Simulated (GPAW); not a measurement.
Consider Li2HN (R3m).

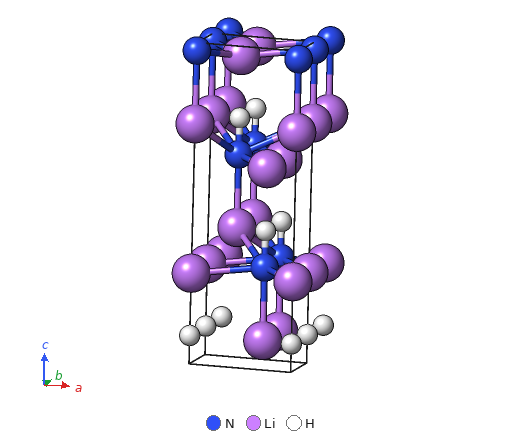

The structure (nitrogen blue, lithium purple, hydrogen white). Bonds to atoms that aren't drawn are left out. 1×2×1 conventional cells are drawn. Some periodic images of atoms are drawn too.

```cif
data_structure
_symmetry_space_group_name_H-M 'P 1'
_symmetry_Int_Tables_number 1
_cell_length_a 3.6773
_cell_length_b 3.6773
_cell_length_c 3.6773
_cell_angle_alpha 58.669
_cell_angle_beta 58.669
_cell_angle_gamma 58.669
_cell_volume 34.09
loop_
_atom_site_label
_atom_site_type_symbol
_atom_site_fract_x
_atom_site_fract_y
_atom_site_fract_z
_atom_site_occupancy
N1 N 0.02497 0.02497 0.02497 1
Li2 Li 0.25275 0.25275 0.25275 1
Li3 Li 0.71779 0.71779 0.71779 1
H4 H 0.91148 0.91148 0.91148 1
```

Absorber: atom 1, with 1 H at 1.03 Å, 1 Li at 2.07 Å, 3 Li at 2.09 Å and 3 Li at 2.29 Å (distorted cubic, site symmetry 3m). Method: GPAW, LDA, full core hole (charged cell), 16-atom cell with 5.1 Å between holes, 5×5×5 k points, dipole transitions, Gaussian full width 0.9 eV up to 4 eV, rising linearly to 3.5 eV at 25 eV.

Question: What does the N K edge look like?

Main maxima up to 24 eV above the zero (height): 1.4 eV (1.90), 4.3 eV (1.98), 6.4 eV (2.03) and 15.3 eV (1.22). A K edge sees empty p states on the absorber. The total-energy difference plus the lowest empty eigenvalue puts the zero at 401.24 eV. One term is added: -7.76 eV, since the hole is spin-paired here and a spin-polarised one costs that much less in the free atom (computed apart). The photon energy is then 393.48 eV. The functional and the charged cell's background leave an error in such absolute values: in the free atom LDA prices this hole 3.5 eV below PBE (computed apart), and PBE is itself good to a few eV.

The N K spectrum (energy from the lowest empty level; intensity scaled to a mean of 1 over the first 20 eV; polarised curves are means over the symmetry-equivalent atoms):

```
E (eV)  isotropic  ε ⊥ c  ε ∥ c
  -2.0       0.00   0.00   0.00
  -0.5       0.01   0.00   0.03
   1.0       1.50   0.16   4.17
   2.5       0.73   0.49   1.22
   4.0       1.74   1.55   2.12
   5.5       1.55   1.69   1.26
   7.0       1.85   2.40   0.74
   8.5       0.66   0.71   0.57
  10.0       0.53   0.51   0.58
  11.5       0.48   0.43   0.58
  13.0       0.77   0.63   1.06
  14.5       1.15   0.81   1.83
  16.0       1.17   0.80   1.92
  17.5       0.85   0.83   0.89
  19.0       0.61   0.66   0.51
  20.5       0.59   0.54   0.69
  22.0       0.52   0.47   0.61
  23.5       0.47   0.47   0.48
  25.0       0.45   0.47   0.40
  26.5       0.45   0.48   0.39
  28.0       0.47   0.50   0.40
  29.5       0.48   0.51   0.41
  31.0       0.50   0.55   0.40
```

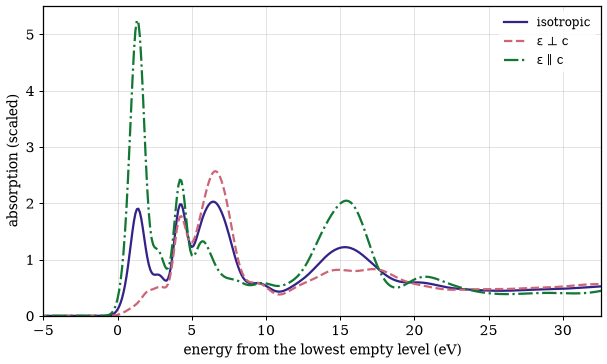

The N K edge.

The holes are only 5.1 Å apart, so the shape is probably not converged with cell size; no larger cell was run here. The mesh is coarse (0.24 Å⁻¹ between points), so small maxima may be mesh ripples. The structure is a computed Materials Project entry and may be a hypothetical form.

Run times and hardware (GPAW, LDA, Li2HN, cutoff 500 eV), all on 4 MPI ranks of Intel Xeon Platinum 8488C (Sapphire Rapids), shared host:

| run | atoms | k-mesh | spectrum's k-mesh | empty bands | core hole | wall time |
| --- | --- | --- | --- | --- | --- | --- |
| SCF | 4 | 8×8×8 | – | – | – | 8.9 s |
| core-level spectrum | 16 | 4×4×4 | 5×5×5 | 84 | FCH | 47 s |

[Banner, clock and machine lines of the logs are left out without a mark of their own.]

[Logs are printed without paths, hosts, clocks, repeated set-up lines and the standing remarks that a program may print on its own settings, such as how far it seeks lower states.]

[Hosts, paths, dates, database ids (printed as entryN), source tags and the programs' standing remarks are cut or masked in the printed files.]

[Lists of maxima count a maximum above −3 eV only where it reaches 4 % of the highest in the window and stands out from its surroundings by 2 % of it (1.5 % where it reaches 55 %); shoulders and weaker maxima are passed over, and of the rest the first, up to two pre-edge ones and the few strongest are named.]
